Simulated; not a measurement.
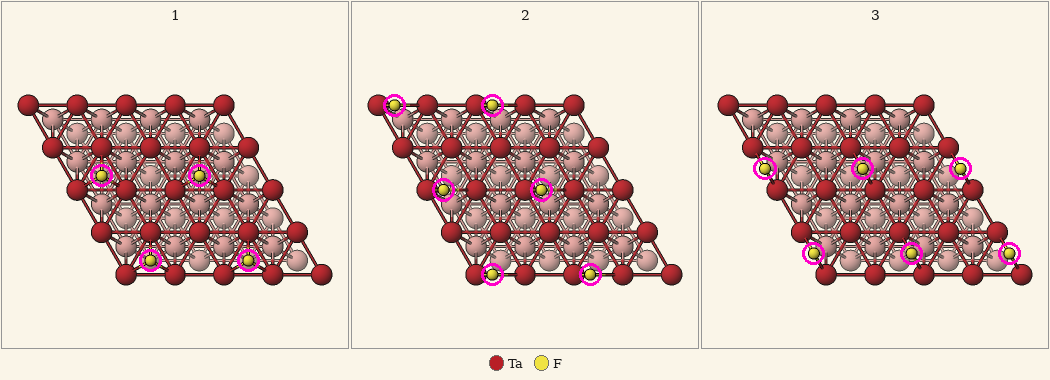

F on a Ta(111) slab cut from the Fm-3m phase, its upper half relaxed before the scan (12 atoms of substrate and one adsorbate in a 2 × 2 cell). 
- F is moved over the surface cell; relaxed at each place: the height of the adsorbate's atoms; substrate rigid; the origin of the map has the adsorbate above Ta9.
- Places are given modulo a cell vector. The map is drawn in real space over the plane of the surface.
- Grid: 6 × 6 points; 10 points were computed and 26 follow by symmetry.
- Places are given in fractions of the 1 × 1 surface cell.
- All energies are given in eV relative to the lowest grid point.
- The calculation used DFT PBE, scalar-relativistic, plane waves, PAW. Settings: cutoff 420 eV, k-mesh 6×6×1, gaussian smearing 0.1 eV, no spin polarisation.

The numbered pictures are structures from this grid. Rings mark the moved atoms.

**Rank them by energy, lowest first.**

1, at a threefold hollow over a third-layer Ta atom, (4/6, 2/6) of the cell vectors: 0.008 eV; 3, at a bridge site between two Ta atoms, (0/6, 3/6) of the cell vectors: 0.30 eV; 2, at (2/6, 0/6) of the cell vectors [nearest 1 Ta at 1.98 Å]: 0.60 eV.

The map, with the structures marked:

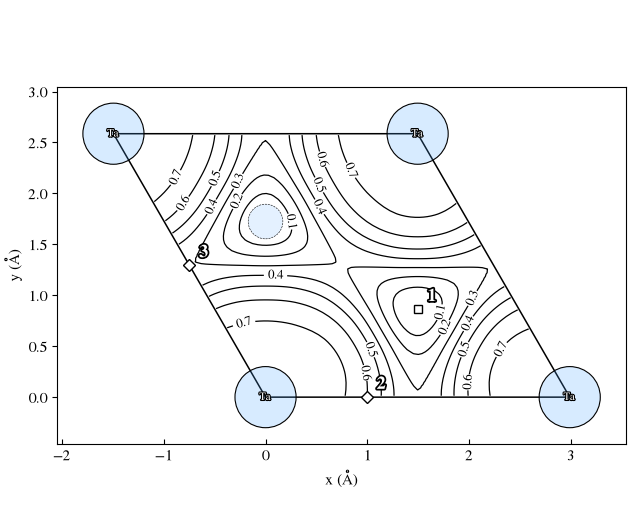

The picture shows contour lines labelled in eV, labelled circles for the atoms of the top layer and small ones for the second layer, the outline of one cell of the plane. Between grid points the surface is interpolated.

PAW datasets: the set soft_1.

The run behind this (13 atoms in its input) took 24 min of wall time on 4 threads of Arm Neoverse N1. The command was `dft run input.yaml --threads 4 --pin off --max-ram 12288MiB --backend cpu --events-out ev --progress --plain --runs-dir out`. The host was shared, so the time is rough. The program was a development build.
